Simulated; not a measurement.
## La_Ce in CeO2 (Fm-3m), charge 0

Aim: the structure, spin and electronic states of La_Ce in CeO2 (Fm-3m) with charge 0. The model is a cell of 81 host atoms with 1 Ce taken out and 1 La put in.

Calculated with an electronic-structure code; plane-wave PAW DFT, PBEsol+U (5 eV); relaxation and single points of a defect supercell.

In doubt: a part-filled 4f shell, where there is one, can sit in one of many states, so energies may not be the lowest and differences between runs may mislead; derivatives with an open 4f shell can jump between states, which bears on forces and vibrations.

### 1. The starting structure

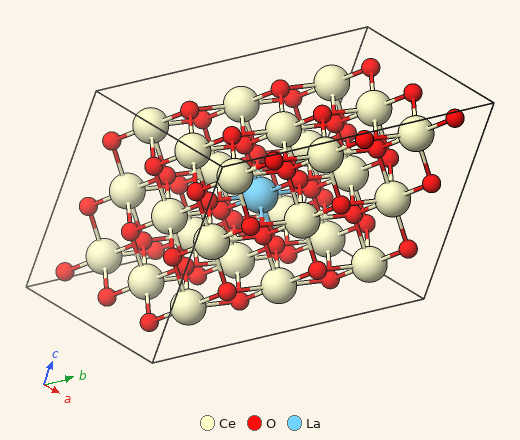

The cell as given, slightly off an axis (cerium light yellow, oxygen red, lanthanum blue).

The cell holds 81 atoms: 26 Ce, 54 O and 1 La. Cell: a = 11.485 Å, b = 11.485 Å, c = 11.485 Å, α = 60.0°, β = 60.0°, γ = 60.0°. It derives from CeO2 (space group Fm-3m). Nearest the centre at fractional (0.667, 0.333, 0.667): La70 at 0.00 Å, O60 at 2.34 Å, O33 at 2.34 Å, O36 at 2.34 Å, O68 at 2.34 Å, O44 at 2.34 Å, O42 at 2.34 Å, O62 at 2.34 Å.

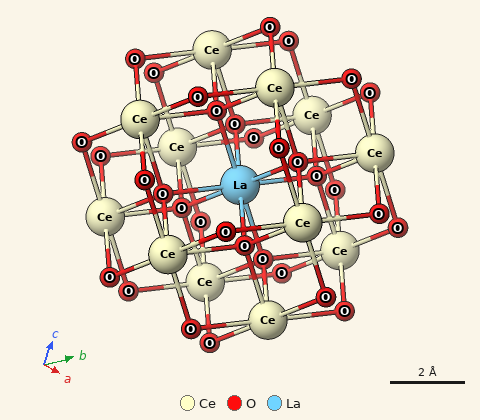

The atoms within 5 Å of the centre.

Coordinates:

```xyz
81
Lattice="0.0000 8.1214 8.1214 8.1214 0.0000 8.1214 8.1214 8.1214 0.0000" Properties=species:S:1:pos:R:3 pbc="T T T"
Ce    0.0000    0.0000    0.0000
O     1.3536    1.3536    1.3536
O     4.0607    4.0607    4.0607
Ce    2.7071    2.7071    0.0000
O     4.0607    4.0607    1.3536
O     6.7678    6.7678    4.0607
Ce    5.4143    5.4143    0.0000
O     6.7678    6.7678    1.3536
O     9.4750    9.4750    4.0607
Ce    2.7071    0.0000    2.7071
O     4.0607    1.3536    4.0607
O     6.7678    4.0607    6.7678
Ce    5.4143    2.7071    2.7071
O     6.7678    4.0607    4.0607
O     9.4750    6.7678    6.7678
Ce    8.1214    5.4143    2.7071
O     9.4750    6.7678    4.0607
O    12.1821    9.4750    6.7678
Ce    5.4143    0.0000    5.4143
O     6.7678    1.3536    6.7678
O     9.4750    4.0607    9.4750
Ce    8.1214    2.7071    5.4143
O     9.4750    4.0607    6.7678
O    12.1821    6.7678    9.4750
Ce   10.8286    5.4143    5.4143
O    12.1821    6.7678    6.7678
O    14.8893    9.4750    9.4750
Ce    0.0000    2.7071    2.7071
O     1.3536    4.0607    4.0607
O     4.0607    6.7678    6.7678
Ce    2.7071    5.4143    2.7071
O     4.0607    6.7678    4.0607
O     6.7678    9.4750    6.7678
Ce    5.4143    8.1214    2.7071
O     6.7678    9.4750    4.0607
O     9.4750   12.1821    6.7678
Ce    2.7071    2.7071    5.4143
O     4.0607    4.0607    6.7678
O     6.7678    6.7678    9.4750
Ce    5.4143    5.4143    5.4143
O     6.7678    6.7678    6.7678
O     9.4750    9.4750    9.4750
Ce    8.1214    8.1214    5.4143
O     9.4750    9.4750    6.7678
O    12.1821   12.1821    9.4750
Ce    5.4143    2.7071    8.1214
O     6.7678    4.0607    9.4750
O     9.4750    6.7678   12.1821
Ce    8.1214    5.4143    8.1214
O     9.4750    6.7678    9.4750
O    12.1821    9.4750   12.1821
Ce   10.8286    8.1214    8.1214
O    12.1821    9.4750    9.4750
O    14.8893   12.1821   12.1821
Ce    0.0000    5.4143    5.4143
O     1.3536    6.7678    6.7678
O     4.0607    9.4750    9.4750
Ce    2.7071    8.1214    5.4143
O     4.0607    9.4750    6.7678
O     6.7678   12.1821    9.4750
Ce    5.4143   10.8286    5.4143
O     6.7678   12.1821    6.7678
O     9.4750   14.8893    9.4750
Ce    2.7071    5.4143    8.1214
O     4.0607    6.7678    9.4750
O     6.7678    9.4750   12.1821
Ce    5.4143    8.1214    8.1214
O     6.7678    9.4750    9.4750
O     9.4750   12.1821   12.1821
La    8.1214   10.8286    8.1214
O     9.4750   12.1821    9.4750
O    12.1821   14.8893   12.1821
Ce    5.4143    5.4143   10.8286
O     6.7678    6.7678   12.1821
O     9.4750    9.4750   14.8893
Ce    8.1214    8.1214   10.8286
O     9.4750    9.4750   12.1821
O    12.1821   12.1821   14.8893
Ce   10.8286   10.8286   10.8286
O    12.1821   12.1821   12.1821
O    14.8893   14.8893   14.8893
```

The host's dielectric constants go in as inputs: 6.59 for the electrons alone, 24.95 with the ions, from a response run on this crystal (DFPT, PBEsol+U) at that run's own cell.

The cell's shortest repeat is 11.5 Å.

The total moment is held at 1 μB.

### 2. Geometry, PBEsol+U (5 eV)

Random displacements of about 0.05 Å break the site symmetry at the start, so that the relaxation can reach a distorted minimum if there is one. Forces are taken at the zone centre alone. The electron count is odd, so at least one spin is unpaired; this run locks the moment at 1 μB.

A first try with fixed occupations did not converge (100 cycles in all, 3.2 min). This run has a Fermi–Dirac width of 0.01 eV.

The input, q0_M1.relax_smeared/input.yaml:

```yaml
crystal:
  lattice:
    - [0.0, 2.70713888, 2.70713888]
    - [2.70713888, 0.0, 2.70713888]
    - [2.70713888, 2.70713888, 0.0]
  atoms:
    - { symbol: Ce, position: [0.0, 0.0, 0.0] }
    - { symbol: O, position: [0.25, 0.25, 0.25] }
    - { symbol: O, position: [0.75, 0.75, 0.75] }
  supercell: [3, 3, 3]
  defects: [{ substitution: { at: 69, symbol: La } }]
basis:
  ecutwfc: 420
  xc_grid: 2
hamiltonian:
  xc: pbesol
  hubbard:
    sites: [{ species: Ce, l: f, u_eff: 5.0 }]
    projectors: ortho-atomic
  pseudopotentials: { kind: paw, paw: { folder: soft_1 }, xc_functional: pbe }
kpoints:
  mp_grid: { grid: [1, 1, 1] }
magnetization:
  spin_polarized: true
  initial_magnetization: 1
  spin_locking: { lock_magnetization: hard }
scf:
  occupations: { method: fermi_dirac, width: 0.01 }
  max_iter: 100
output:
  forces: true
  charged_corrections:
    epsilon: 6.59
    static_epsilon: 24.95
    defect_position: [0.666667, 0.333333, 0.666667]
relax:
  f_tol: 0.02
  max_steps: 60
  random_displacement: { amplitude: 0.05, seed: 4562 }
checkpoint:
  write: "../q0_M1.relax_smeared.run"
  compress: false
  write_wavefunctions: true
  write_every: 100000
```

On the command line:

```sh
dft run input.yaml --threads 4 --pin off --max-ram 17899MiB --backend cpu --events-out ev --progress --plain --runs-dir out
```

Numbers of over 12 decimals in the logs are rounded to 6 here.

The program printed:

```text
[... repeated set-up lines and file paths are left out, and long positions are rounded to six places ...]
band count auto-derived: 547, from the close of a first SCF at 405 (N_el = 647.0; filled up to band 324; 405 by the electrons, moments and atoms)
Engine: dft, aarch64-unknown-linux-gnu
Pseudopotentials: kind: paw
Pseudopotential: Ce, paw, valence charge 12, recommended cutoff 420 eV (normal), soft_1/Ce.paw
Pseudopotential: O, paw, valence charge 6, recommended cutoff 420 eV (normal), soft_1/O.paw
Pseudopotential: La, paw, valence charge 11, recommended cutoff 420 eV (normal), soft_1/La.paw
Functional definition: PBEsol
  exchange = pbesol_x
  correlation = pbesol_c
Crystal: 81 atoms, lattice volume = 1071.335 Å³
Basis set: ecut = 420 eV, 20875 PW (Γ), exchange–correlation on 160×160×160 points (8 copies of the dense FFT grid, shifted against one another)
Bands: 405, of which v1, the nominal top of the filled ones, is band 324 counted from 1 (323 counted from 0)
Symmetry: 1 space group operations
k-points: 1
Non-local potential: Ce, projectors of the file, l = 0: 3, l = 1: 2, l = 2: 2, l = 3: 3
Non-local potential: O, projectors of the file, l = 0: 2, l = 1: 2, l = 2: 1
Non-local potential: La, projectors of the file, l = 0: 3, l = 1: 2, l = 2: 2, l = 3: 3
PAW form: soft (Blöchl's): semilocal exchange-correlation on the pseudo side does not see the compensation charge
PAW frozen core: Ce, regenerated for the run's functional, and the local potential with it (the file was generated under x = pbe(κ = 0.804, μ = 0.219515), c = pbe(β = 0.066725))
PAW frozen core: O, regenerated for the run's functional, and the local potential with it (the file was generated under x = pbe(κ = 0.804, μ = 0.219515), c = pbe(β = 0.066725))
PAW frozen core: La, regenerated for the run's functional, and the local potential with it (the file was generated under x = pbe(κ = 0.804, μ = 0.219515), c = pbe(β = 0.066725))
PAW one-centre angular grid: Ce, 590 points (default); XC on 64 Gauss nodes
PAW one-centre angular grid: O, 110 points (default); XC on 64 Gauss nodes
PAW one-centre angular grid: La, 590 points (default); XC on 64 Gauss nodes
Initial density: superposition of atomic densities (chi_scale 0.1, normalization cell, long waves kept (reshape's long-wave potential 0.05 eV rms))
Starting moments: Σ|m| = 1 μB on 81 of 81 sites
Initial wavefunctions: pseudopotential atomic-orbital guess
Functional: x = pbesol(κ = 0.804, μ = 0.123457), c = pbesol(β = 0.046)
SCF iter   1: F=—  HF=-205158.293981 eV  |F-HF|=—  |Δ(HF+E_count)|=         —  Δρ=3.97e-2 (↑3.90e-2 ↓3.97e-2)  dr2=5.20e1  dr2_m=1.64e-1  M=1.000 μB ∫|m|=1.048 μB  β_m=0.30  ethr=3.10e-3  ⟨swp⟩=5.0  Hψ=3184  notcnv=0
preconditioner: auto → Resta (q_TF=auto, 2.508 Å⁻¹)  ε∞=6.2  [insulator: Δε(μ)=0.055 eV  Ē_g=12.074 eV  σ=0.010 eV  W_gap=0.88  n_scr=282 (ndim 8)  ℏωp=27.6 eV  f_vac=0.000  D(μ)=12.19/eV (n_scr^D=58)  ε∞_Penn≈6.2]
spin=Collinear: Resta preconditioning applied to the charge; magnetization (m = ρ↑ − ρ↓) channel mixes plain (no charge-response kernel on spin).
SCF iter   2: F=—  HF=-205148.532645 eV  |F-HF|=—  |Δ(HF+E_count)|=    9.76e0  Δρ=2.49e-2 (↑2.39e-2 ↓2.49e-2)  dr2=1.53e1  dr2_m=1.06e-1  M=1.000 μB ∫|m|=1.064 μB  β_m=0.42  ethr=3.10e-3  ⟨swp⟩=8.0  Hψ=2212  notcnv=0  defer=16
SCF iter   3: F=—  HF=-205146.806918 eV  |F-HF|=—  |Δ(HF+E_count)|=    1.73e0  Δρ=1.60e-2 (↑1.11e-2 ↓1.60e-2)  dr2=7.99e0  dr2_m=2.00e-1  M=1.000 μB ∫|m|=1.274 μB  β_m=0.48  ethr=2.36e-3  ⟨swp⟩=10.0  Hψ=2996  notcnv=0  defer=69
SCF iter   4: F=—  HF=-205146.511805 eV  |F-HF|=—  |Δ(HF+E_count)|=   2.95e-1  Δρ=1.02e-2 (↑7.23e-3 ↓1.02e-2)  dr2=3.61e0  dr2_m=7.99e-2  M=1.000 μB ∫|m|=1.188 μB  β_m=0.51  ethr=1.23e-3  ⟨swp⟩=8.0  Hψ=1967  notcnv=0  defer=105
SCF iter   5: F=—  HF=-205146.172249 eV  |F-HF|=—  |Δ(HF+E_count)|=   3.40e-1  Δρ=4.83e-3 (↑3.49e-3 ↓4.83e-3)  dr2=9.37e-1  dr2_m=2.14e-2  M=1.000 μB ∫|m|=1.203 μB  β_m=0.57  ethr=5.59e-4  ⟨swp⟩=7.0  Hψ=1847  notcnv=0  defer=134
SCF iter   6: F=—  HF=-205146.220698 eV  |F-HF|=—  |Δ(HF+E_count)|=   4.84e-2  Δρ=6.30e-3 (↑2.88e-3 ↓6.30e-3)  dr2=9.02e-1  dr2_m=5.47e-2  M=1.000 μB ∫|m|=1.255 μB  β_m=0.47  ethr=1.45e-4  ⟨swp⟩=7.0  Hψ=2129  notcnv=0  defer=146
SCF iter   7: F=—  HF=-205146.163091 eV  |F-HF|=—  |Δ(HF+E_count)|=   5.76e-2  Δρ=2.36e-3 (↑1.17e-3 ↓2.36e-3)  dr2=1.26e-1  dr2_m=7.68e-3  M=1.000 μB ∫|m|=1.245 μB  β_m=0.53  ethr=1.39e-4  ⟨swp⟩=7.0  Hψ=1775  notcnv=0  defer=123
SCF iter   8: F=—  HF=-205146.180793 eV  |F-HF|=—  |Δ(HF+E_count)|=   1.77e-2  Δρ=3.55e-3 (↑8.25e-4 ↓3.55e-3)  dr2=2.17e-1  dr2_m=2.52e-2  M=1.000 μB ∫|m|=1.269 μB  β_m=0.47  ethr=1.94e-5  ⟨swp⟩=7.5  Hψ=2072  notcnv=0  defer=136
SCF iter   9: F=—  HF=-205146.185655 eV  |F-HF|=—  |Δ(HF+E_count)|=   4.86e-3  Δρ=1.02e-3 (↑6.28e-4 ↓1.02e-3)  dr2=3.04e-2  dr2_m=1.21e-3  M=1.000 μB ∫|m|=1.259 μB  β_m=0.47  ethr=1.94e-5  ⟨swp⟩=6.5  Hψ=1561  notcnv=0  defer=151
SCF iter  10: F=—  HF=-205146.191723 eV  |F-HF|=—  |Δ(HF+E_count)|=   6.07e-3  Δρ=8.11e-4 (↑4.33e-4 ↓8.11e-4)  dr2=1.67e-2  dr2_m=8.99e-4  M=1.000 μB ∫|m|=1.258 μB  β_m=0.41  ethr=4.71e-6  ⟨swp⟩=6.5  Hψ=1822  notcnv=0  defer=146
SCF iter  11: F=—  HF=-205146.194792 eV  |F-HF|=—  |Δ(HF+E_count)|=   3.07e-3  Δρ=4.55e-4 (↑1.75e-4 ↓4.55e-4)  dr2=3.50e-3  dr2_m=4.29e-4  M=1.000 μB ∫|m|=1.262 μB  β_m=0.47  ethr=2.58e-6  ⟨swp⟩=5.0  Hψ=1592  notcnv=0  defer=129
SCF iter  12: F=—  HF=-205146.197855 eV  |F-HF|=—  |Δ(HF+E_count)|=   3.06e-3  Δρ=1.22e-4 (↑8.92e-5 ↓1.22e-4)  dr2=3.52e-4  dr2_m=2.16e-5  M=1.000 μB ∫|m|=1.262 μB  β_m=0.51  ethr=5.41e-7  ⟨swp⟩=5.0  Hψ=1566  notcnv=0  defer=116
SCF iter  13: F=—  HF=-205146.198177 eV  |F-HF|=—  |Δ(HF+E_count)|=   3.23e-4  Δρ=8.91e-5 (↑4.69e-5 ↓8.91e-5)  dr2=1.57e-4  dr2_m=1.60e-5  M=1.000 μB ∫|m|=1.262 μB  β_m=0.50  ethr=5.44e-8  ⟨swp⟩=4.5  Hψ=1590  notcnv=0  defer=94
SCF iter  14: F=—  HF=-205146.198241 eV  |F-HF|=—  |Δ(HF+E_count)|=   6.40e-5  Δρ=2.65e-5 (↑1.83e-5 ↓2.65e-5)  dr2=1.47e-5  dr2_m=1.03e-6  M=1.000 μB ∫|m|=1.262 μB  β_m=0.49  ethr=2.43e-8  ⟨swp⟩=4.0  Hψ=1374  notcnv=0  defer=79
SCF iter  15: F=—  HF=-205146.198253 eV  |F-HF|=—  |Δ(HF+E_count)|=   1.18e-5  Δρ=3.14e-5 (↑9.00e-6 ↓3.14e-5)  dr2=1.78e-5  dr2_m=2.21e-6  M=1.000 μB ∫|m|=1.262 μB  β_m=0.49  ethr=1.55e-9  ⟨swp⟩=5.0  Hψ=2393  notcnv=0
SCF iter  16: F=—  HF=-205146.198256 eV  |F-HF|=—  |Δ(HF+E_count)|=   2.70e-6  Δρ=3.31e-5 (↑6.61e-6 ↓3.31e-5)  dr2=1.78e-5  dr2_m=2.21e-6  M=1.000 μB ∫|m|=1.262 μB  β_m=0.39  ethr=2.27e-9  ⟨swp⟩=4.0  Hψ=1228  notcnv=0  defer=71
SCF iter  17: F=-205146.198253 eV  HF=-205146.198256 eV  |F-HF|=2.69e-6  |Δ(HF+E_count)|=   7.47e-8  Δρ=1.61e-5 (↑3.96e-6 ↓1.61e-5)  dr2=4.00e-6  dr2_m=5.39e-7  M=1.000 μB ∫|m|=1.262 μB  ethr=1.55e-9  ⟨swp⟩=3.0  Hψ=1931  notcnv=0
SCF 1, on 405 bands, converged in 17 iterations: F = -205146.198253 eV; the run's SCF on all bands comes behind
  greatest PAW one-centre occupation: 0.984 electrons in one spin orbital (limit 2), on the Ce atom at site 0 (counted from 0), in its partial waves of l = 0
Bands: 547, of which v1, the nominal top of the filled ones, is band 324 counted from 1 (323 counted from 0)
Initial density: handed on by an earlier stage of this run
Starting moments: Σ|m| = 1 μB on 81 of 81 sites; this step starts from the density that it was given
iter 1 solved again at ethr=5.41e-8 eV; its pass at ethr=3.10e-3 eV (dr2=3.50e-4 eV) is discarded
SCF iter   1: F=—  HF=-205146.198256 eV  |F-HF|=—  |Δ(HF+E_count)|=         —  Δρ=1.61e-5 (↑3.91e-6 ↓1.61e-5)  dr2=3.98e-6  dr2_m=5.41e-7  M=1.000 μB ∫|m|=1.262 μB  β_m=0.30  ethr=5.41e-8  ⟨swp⟩=3.0  Hψ=7884  notcnv=0
iter 2 did not close the SCF: its close was put off for a magnetic moment that had not settled (scf_convergence_deferred on its scf_iter line)
SCF iter   2: F=-205146.198252 eV  HF=-205146.198256 eV  |F-HF|=4.38e-6  |Δ(HF+E_count)|=   1.98e-7  Δρ=1.90e-5 (↑3.32e-6 ↓1.90e-5)  dr2=5.63e-6  dr2_m=7.38e-7  M=1.000 μB ∫|m|=1.262 μB  β_m=0.30  ethr=6.15e-10  ⟨swp⟩=3.0  Hψ=2395  notcnv=0
SCF iter   3: F=-205146.198256 eV  HF=-205146.198256 eV  |F-HF|=2.02e-7  |Δ(HF+E_count)|=   1.30e-7  Δρ=3.37e-6 (↑2.25e-6 ↓3.37e-6)  dr2=1.99e-7  dr2_m=2.82e-8  M=1.000 μB ∫|m|=1.262 μB  ethr=6.15e-10  ⟨swp⟩=1.0  Hψ=2201  notcnv=0
SCF 2 converged in 3 iterations: F = -205146.198256 eV  dr2 = 1.99e-7
relax step   1: F+E_penalty+E_count = -205146.19825624 eV  Δ(F+E_penalty+E_count) = +0.000e0 eV  max|allowed force component| = 1.443e0 eV/Å  Δτ_max = 0.0000 Å  (20 SCF iters, dr2 threshold 1.00e-5 eV, accepted)
[... the SCF cycles and remarks between the steps are left out from here to the last step ...]
relax step   2: F+E_penalty+E_count = -205146.78913390 eV  Δ(F+E_penalty+E_count) = -5.909e-1 eV  max|allowed force component| = 9.990e-1 eV/Å  Δτ_max = 0.1971 Å  (13 SCF iters, dr2 threshold 1.00e-4 eV, accepted)
relax step   3: F+E_penalty+E_count = -205147.65980750 eV  Δ(F+E_penalty+E_count) = -8.707e-1 eV  max|allowed force component| = 9.543e-2 eV/Å  Δτ_max = 0.0987 Å  (13 SCF iters, dr2 threshold 6.24e-5 eV, accepted)
relax step   4: F+E_penalty+E_count = -205147.66693475 eV  Δ(F+E_penalty+E_count) = -7.127e-3 eV  max|allowed force component| = 1.338e-2 eV/Å  Δτ_max = 0.0121 Å  (13 SCF iters, dr2 threshold 5.69e-7 eV, accepted)
iter 1 solved again at ethr=5.08e-12 eV; its pass at ethr=3.10e-3 eV (dr2=3.29e-8 eV) is discarded
SCF iter   1: F=—  HF=-205147.666935 eV  |F-HF|=—  |Δ(HF+E_count)|=         —  Δρ=1.15e-6 (↑5.87e-7 ↓1.15e-6)  dr2=3.28e-8  dr2_m=2.07e-9  M=1.000 μB ∫|m|=1.305 μB  β_m=0.30  ethr=5.08e-12  ⟨swp⟩=1.0  Hψ=3040  notcnv=0  defer=268
iter 2 did not close the SCF: its close was put off for a magnetic moment that had not settled (scf_convergence_deferred on its scf_iter line)
SCF iter   2: F=-205147.666935 eV  HF=-205147.666935 eV  |F-HF|=6.29e-9  |Δ(HF+E_count)|=  1.16e-10  Δρ=7.79e-7 (↑3.75e-7 ↓7.79e-7)  dr2=1.47e-8  dr2_m=1.05e-9  M=1.000 μB ∫|m|=1.305 μB  β_m=0.27  ethr=5.07e-12  ⟨swp⟩=3.0  Hψ=1788  notcnv=0
SCF iter   3: F=-205147.666935 eV  HF=-205147.666935 eV  |F-HF|=1.46e-9  |Δ(HF+E_count)|=  2.91e-10  Δρ=3.64e-7 (↑2.92e-7 ↓3.64e-7)  dr2=4.49e-9  dr2_m=2.82e-10  M=1.000 μB ∫|m|=1.305 μB  ethr=2.28e-12  ⟨swp⟩=1.0  Hψ=1977  notcnv=0
SCF 6 converged in 3 iterations: F = -205147.666935 eV  dr2 = 4.49e-9
relax step   5: F+E_penalty+E_count = -205147.66693477 eV  Δ(F+E_penalty+E_count) = -2.145e-8 eV  max|allowed force component| = 1.335e-2 eV/Å  Δτ_max = 0.0000 Å  (3 SCF iters, accepted)
NSCF: frozen V_eff on 1 k-points
the band table was solved once a step of the walk had ended and its energy, with any forces and stress, was formed, with the checks that follow a solve (2785 applications of the Hamiltonian). They found nothing against the state; [...]
SCF converged after 3 iterations
Magnetization: 1.0000 μB (324.0000 up, 323.0000 down)
Absolute magnetization: 1.3101 μB (∫|ρ↑−ρ↓|, with the PAW one-centre terms)
Spin contamination: 0.0012 ħ² per cell (⟨S²⟩ above its minimum at these occupations)
Per-site moments (μB) at R_I (Å): [(0.00122646, 0.963199), (0.020436, 0.965555), (0.011023, 0.965798), [... 78 left out ...]
Free energy (F): -205147.666935 eV
Harris-Foulkes:  -205147.666935 eV  (|F-HF|=1.46e-9)
Internal energy: -205147.646925 eV  (E = F + TS)
E sigma→0 (E₀):  -205147.656930 eV
Entropy (-TS):   -0.020010 eV (-0.247 meV/atom)
Fermi energy:    10.860632 (↑ 12.070780, ↓ 10.860632) eV
--- Per-component energies (eV) ---
  E_band       = 474.815315
  E_kinetic    = 15662.872783
  E_local      = -24659.934361  (includes V_loc(G=0)·N_el)
  E_nonlocal   = 5243.220919
  E_hartree    = 9142.384384
  E_xc         = -7898.940206
  E_vxc        = -9700.589111  (∫ρ·V_xc dr)
  E_hubbard    = 45.818246  (on-site DFT+U / exact-exchange correction)
  E_vhub       = 41.762122  (the Hubbard potential's part of the band-sum identity)
  E_paw        = -156220.771230  (= ΣΔE_a)
  E_vpaw       = -4397.327419  (= ΣTr[D̂ρ^β])
  E_aug_tail   = 0.041351  (compensation charges beyond the density's cutoff)
  E_ewald      = -46470.285485
  E_core_change = 7.946673  (= ΣΔE_core)
  E_smearing   = -0.020010  (= −TS)
  E_closure    = -0.000000  (closes the sum)
  Σ components = -205147.666935   (vs F -205147.666935, Δ=0.00e0)
--- Forces (eV/Å), atoms counted from 1 ---
  atom   1  Ce     0.00410450     0.00496234    -0.00136270
  atom   2  O      0.00260826    -0.00181363     0.00136484
  [... 30 atoms left out ...]
  atom  33  O     -0.00312127    -0.00143657     0.00038001
  [... 2 atoms left out ...]
  atom  36  O      0.00019932     0.00148068     0.00217990
  [... 5 atoms left out ...]
  atom  42  O     -0.00006759     0.00005864    -0.00264833
  [... 1 atom left out ...]
  atom  44  O      0.00236743    -0.00342112     0.00170954
  [... 15 atoms left out ...]
  atom  60  O     -0.00203239     0.00226800    -0.00143003
  [... 1 atom left out ...]
  atom  62  O     -0.00346848     0.00213696     0.00049444
  [... 5 atoms left out ...]
  atom  68  O     -0.00033644    -0.00224003     0.00099144
  [... 1 atom left out ...]
  atom  70  La    -0.00080049     0.00045253    -0.00057643
  atom  71  O      0.00192425     0.00224825     0.00143156
  [... 7 atoms left out ...]
  atom  79  Ce    -0.00408282    -0.00383410    -0.00559230
  [... 2 atoms left out ...]
  max |Σ_I F_I| component: 3.92e-6 eV/Å
--- Band table (eV) ---
  k-point 0 ↑: bands = ["-22.5681", "-22.4367", "-22.4326", "-22.4323", [... 539 left out ...] "17.2754", "17.2755", "17.3170", "17.3175"]
  k-point 0 ↓: bands = ["-22.5688", "-22.4387", "-22.4348", "-22.4344", [... 539 left out ...] "17.2800", "17.2801", "17.3274", "17.3281"]
Occupation matrices written to <dir>
--- The result so far, ahead of a search for a lower minimum behind the relaxation; the run's own can be another ---
--- Relaxed structure (5 steps of the walk, 5 accepted, 0 SCFs on fresh bases) ---
  F+E_penalty+E_count = -205147.66693477 eV   max|allowed force component| = 1.335e-2 eV/Å
  atoms:
    - { symbol: Ce, position: [0.000182, -0.000186, 0.000120] }
    - { symbol: O, position: [0.083451, 0.082859, 0.083419] }
    [... 30 atoms left out ...]
    - { symbol: O, position: [0.580062, 0.246863, 0.580137] }
    [... 2 atoms left out ...]
    - { symbol: O, position: [0.580063, 0.246827, 0.926136] }
    [... 5 atoms left out ...]
    - { symbol: O, position: [0.580085, 0.593014, 0.580048] }
    [... 1 atom left out ...]
    - { symbol: O, position: [0.406979, 0.419915, 0.753155] }
    [... 15 atoms left out ...]
    - { symbol: O, position: [0.926273, 0.246837, 0.580005] }
    [... 1 atom left out ...]
    - { symbol: O, position: [0.753157, 0.073743, 0.753121] }
    [... 5 atoms left out ...]
    - { symbol: O, position: [0.753159, 0.419884, 0.407033] }
    [... 1 atom left out ...]
    - { symbol: La, position: [0.666610, 0.333379, 0.666584] }
    - { symbol: O, position: [0.753147, 0.419860, 0.753063] }
    [... 7 atoms left out ...]
    - { symbol: Ce, position: [0.666640, 0.667208, 0.666580] }
    [... 83 atoms left out ...]
```

Elapsed: 8.1 min, on 4 threads of Arm Neoverse V1, shared host; peak memory 3.7 GiB; 31 min of CPU time.

(Continued in part 2 of 2.)

[Logs are printed without paths, hosts, clocks, repeated set-up lines and the standing remarks that a program may print on its own settings, such as how far it seeks lower states.]

[Hosts, paths, dates, database ids (printed as entryN), source tags and the programs' standing remarks are cut or masked in the printed files.]

[A defect's name tells the site on which it was built; relaxed atoms can leave that site.]

[For some hosts the program warned that the k-mesh of the response run may be too coarse for force constants and the static dielectric constant; such warnings are not shown here.]
